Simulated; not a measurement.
# CoO: 7 runs along one coordinate

System: CoO (R3m, 2 atoms in the cell).
Method: Kohn-Sham DFT of a periodic cell, PBEsol, all-electron LAPW, scalar-relativistic, spin-polarised.

The 7 runs differ only in the geometry, by an even scaling of the cell at fixed fractional positions. The structure derives from a Materials Project entry.

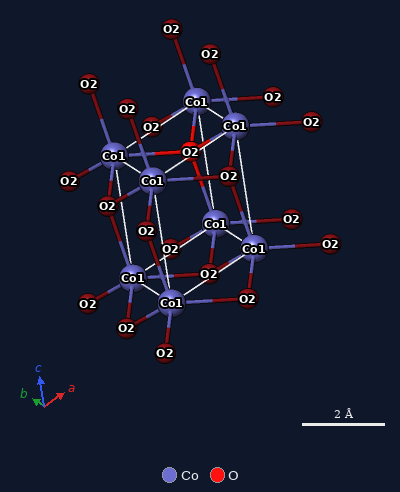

Figure 1. The structure of run 4 (ball-and-stick view of the cell of the calculation, seen slightly off an axis; neighbours outside the cell are drawn fainter; atoms are numbered from 1 in the order of the input). An atom can appear more than once, as a periodic image.

## Input of run 4
```yaml
crystal:
  lattice:
    - [1.6022198417, 0.9250420569, 2.5664708903]
    - [-1.6022198417, 0.9250420569, 2.5664708903]
    - [0.0, -1.8500841138, 2.5664708903]
  atoms:
    - { symbol: Co, position: [0.99897832, 0.99897832, 0.99897832], spin: 2.0 }
    - { symbol: O, position: [0.75102103, 0.75102103, 0.75102103] }
kpoints:
  mp_grid: { grid: [10, 10, 10] }
scf:
  occupations: { method: fermi_dirac, width: 0.05 }
hamiltonian:
  xc: pbesol
  pseudopotentials: { kind: all_electron, lapw: { basis_error: 0.0005 } }
magnetization:
  spin_polarized: true
output:
  forces: true
  stress: true
  eigenvalues: true
```

Command:
```bash
dft run input.yaml --threads 2 --pin off --max-ram 6144MiB --backend cpu --events-out ev --progress --plain --runs-dir out
```

Run 6 differs from it as follows:
```diff
-    - [1.6022198417, 0.9250420569, 2.5664708903]
-    - [-1.6022198417, 0.9250420569, 2.5664708903]
-    - [0.0, -1.8500841138, 2.5664708903]
+    - [1.6233040996, 0.9372150589, 2.6002441171]
+    - [-1.6233040996, 0.9372150589, 2.6002441171]
+    - [0.0, -1.8744301178, 2.6002441171]
```

## Results, with one run withheld

| run | volume per atom (Å³) | free energy per atom, from the lowest run given (meV) | pressure (GPa) |
| --- | --- | --- | --- |
| 1 | 10.727 | 0.00 | −1.99 |
| 2 | 10.955 | 4.16 | −3.86 |
| 3 | 11.183 | 11.03 | −5.81 |
| 4 | 11.411 | 20.77 | −7.86 |
| 5 | 11.640 | 33.40 | −9.87 |
| 6 | 11.868 | ? | ? |
| 7 | 12.096 | 67.00 | −13.63 |

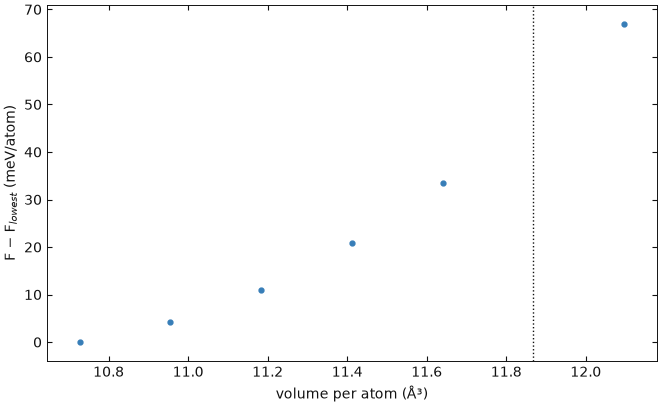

Figure 2. Free energy per atom of the runs given; the dotted line marks run 6.

Estimate the energy of run 6 from the others.

A cubic polynomial in V^(−2/3) (the Birch–Murnaghan form), fitted to the 6 runs given, misses them by at most 0.02 meV per atom. With x = V^(−2/3) − 0.19834 Å⁻², it reads F = 16.593 − 3763.1 x + 2.2384e+05 x² − 2.7946e+06 x³ (meV per atom). At run 6 it gives 48.80 meV per atom, and the run itself gives 48.86. The slope of the fit gives a pressure −dF/dV of −11.81 GPa there, and the run prints −11.81 GPa. The fit has no minimum inside this range.

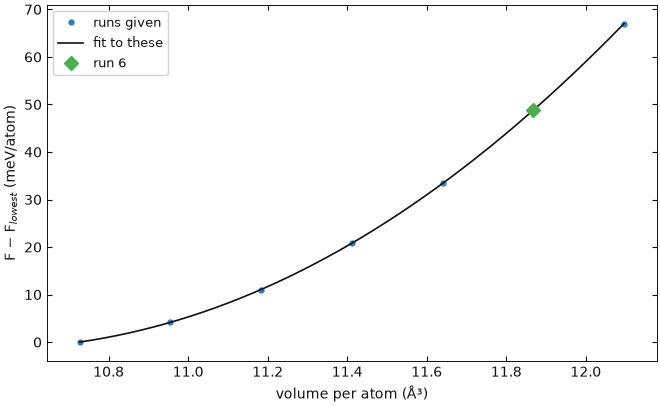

Figure 3. The fit and the withheld run.

## Output, shortened to warnings, some set-up lines, iterations and results (run 6)
```
Basis set: ecut = 477.4065611934016 eV, 537 PW (Γ), exchange–correlation at level 2
Symmetry: 6 space group operations
k-points: 116 of 1000 (time reversal used)
Initial density: superposition of atomic densities (chi_scale 0.1, normalization cell, long waves kept (reshape's long-wave potential 0.00 eV rms))
[...]
SCF iter   1: F=—  HF=-39925.842817 eV  |F-HF|=—  |Δ(HF+E_count)|=         —  Δρ=6.22e-2 (↑6.22e-2 ↓5.69e-2)  dr2=2.32e0  dr2_m=3.41e-1  M=3.000 μB ∫|m|=3.005 μB  β_m=0.30  …
SCF iter   2: F=—  HF=-39924.987041 eV  |F-HF|=—  |Δ(HF+E_count)|=   8.56e-1  Δρ=3.72e-2 (↑3.72e-2 ↓2.70e-2)  dr2=5.78e-1  dr2_m=1.35e-1  M=2.962 μB ∫|m|=2.964 μB  β_m=0.45  …
SCF iter   3: F=—  HF=-39924.914256 eV  |F-HF|=—  |Δ(HF+E_count)|=   7.28e-2  Δρ=1.71e-2 (↑1.71e-2 ↓1.54e-2)  dr2=2.16e-1  dr2_m=2.13e-2  M=2.974 μB ∫|m|=2.979 μB  β_m=0.49  …
SCF iter   4: F=—  HF=-39924.872428 eV  |F-HF|=—  |Δ(HF+E_count)|=         —  Δρ=8.30e-3 (↑3.26e-3 ↓8.30e-3)  dr2=1.81e-2  dr2_m=4.48e-3  M=2.897 μB ∫|m|=2.903 μB  β_m=0.49  …
SCF iter   5: F=—  HF=-39924.881704 eV  |F-HF|=—  |Δ(HF+E_count)|=   9.28e-3  Δρ=3.91e-3 (↑3.91e-3 ↓2.85e-3)  dr2=1.16e-2  dr2_m=3.36e-4  M=2.928 μB ∫|m|=2.935 μB  β_m=0.43  …
SCF iter   6: F=—  HF=-39924.870762 eV  |F-HF|=—  |Δ(HF+E_count)|=   1.09e-2  Δρ=2.60e-3 (↑1.47e-3 ↓2.60e-3)  dr2=1.03e-3  dr2_m=7.08e-4  M=2.907 μB ∫|m|=2.913 μB  β_m=0.61  …
SCF iter   7: F=—  HF=-39924.872946 eV  |F-HF|=—  |Δ(HF+E_count)|=   2.18e-3  Δρ=6.38e-4 (↑4.47e-4 ↓6.38e-4)  dr2=8.87e-5  dr2_m=4.64e-5  M=2.903 μB ∫|m|=2.909 μB  β_m=0.70  …
SCF iter   8: F=—  HF=-39924.873073 eV  |F-HF|=—  |Δ(HF+E_count)|=   1.27e-4  Δρ=2.75e-4 (↑2.44e-4 ↓2.75e-4)  dr2=2.77e-5  dr2_m=7.29e-6  M=2.899 μB ∫|m|=2.906 μB  β_m=0.63  …
SCF iter   9: F=—  HF=-39924.873075 eV  |F-HF|=—  |Δ(HF+E_count)|=   1.97e-6  Δρ=4.53e-5 (↑4.15e-5 ↓4.53e-5)  dr2=1.93e-7  dr2_m=3.60e-7  M=2.899 μB ∫|m|=2.905 μB  β_m=0.82  …
SCF iter  10: F=—  HF=-39924.873075 eV  |F-HF|=—  |Δ(HF+E_count)|=   3.94e-8  Δρ=1.42e-5 (↑1.42e-5 ↓1.25e-5)  dr2=1.96e-8  dr2_m=3.26e-8  M=2.899 μB ∫|m|=2.905 μB  β_m=0.91  …
SCF iter  11: F=—  HF=-39924.873075 eV  |F-HF|=—  |Δ(HF+E_count)|=   3.90e-8  Δρ=4.52e-6 (↑3.94e-6 ↓4.52e-6)  dr2=1.17e-8  dr2_m=1.24e-9  M=2.899 μB ∫|m|=2.905 μB  β_m=0.94  …
SCF iter  12: F=-39924.873075 eV  HF=-39924.873075 eV  |F-HF|=1.88e-9  |Δ(HF+E_count)|=   1.01e-9  Δρ=1.36e-6 (↑7.38e-7 ↓1.36e-6)  dr2=9.29e-10  dr2_m=6.47e-11  M=2.899 μB …
SCF 1 converged in 12 iterations: F = -39924.873075 eV  dr2 = 9.29e-10
SCF converged after 12 iterations
Magnetization: 2.8992 μB (13.9496 up, 11.0504 down)
Absolute magnetization: 2.9051 μB (∫|ρ↑−ρ↓|)
Spin contamination: 0.0118 ħ² per cell (⟨S²⟩ above its minimum at these occupations)
Per-site moments (μB) at R_I (Å): [(2.454776792608204, 1.0609658007497247), (0.3375112075336508, 0.8732826242714031)]
Free energy (F): -39924.873075 eV
Harris-Foulkes:  -39924.873075 eV  (|F-HF|=1.88e-9)
Internal energy: -39924.855584 eV  (E = F + TS)
E sigma→0 (E₀):  -39924.864330 eV
Entropy (-TS):   -0.017491 eV (-8.745 meV/atom)
Fermi energy:    10.491604 eV
--- Per-component energies (eV) ---
  E_band       = -1367.962137
  E_kinetic    = 40474.819201
  E_xc         = -1815.010959
  E_electrostatic = -78584.663826  (all electrons and nuclei)
  E_smearing   = -0.017491  (= −TS)
  E_closure    = 0.000000  (closes the sum)
  E_atoms      = -39909.458948  (free atoms, spherical and without spin; not in F)
  Σ components = -39924.873075   (vs F -39924.873075, Δ=0.00e0)
  Basis errors (estimates in eV, not in F): energy 2.3e-4 per atom: plane waves 2.1e-4 (1.2e-4 summed), levels above the bands 7.1e-120, relativity 1.9e-8, radial functions 2.8e-5, core shells 1.3e-7; eigenvalues (radial functions only) 4.1e-6; not estimated: angular momenta, meshes, grids; target …
--- Forces (eV/Å), atoms counted from 1 ---
  atom   1  Co    -0.00000000     0.00000000     0.18364501
  atom   2  O      0.00000000    -0.00000000    -0.18364052
  max |Σ_I F_I| component: 4.49e-6 eV/Å
--- Stress (GPa, compression-positive) ---
      -13.232108      -0.000000       0.000000
       -0.000000     -13.232108      -0.000000
       -0.000000      -0.000000      -8.968620
  P = ⅓ Tr σ = -11.8109 GPa (-118.109 kbar)
```

Time and hardware: 7 timed runs behind this (PBEsol single point; inputs of 2 atoms) needed 43 to 48 s of wall time each (median 46 s), on 2 threads of Arm Neoverse V2. The hosts were shared with other jobs. The program was a development build.
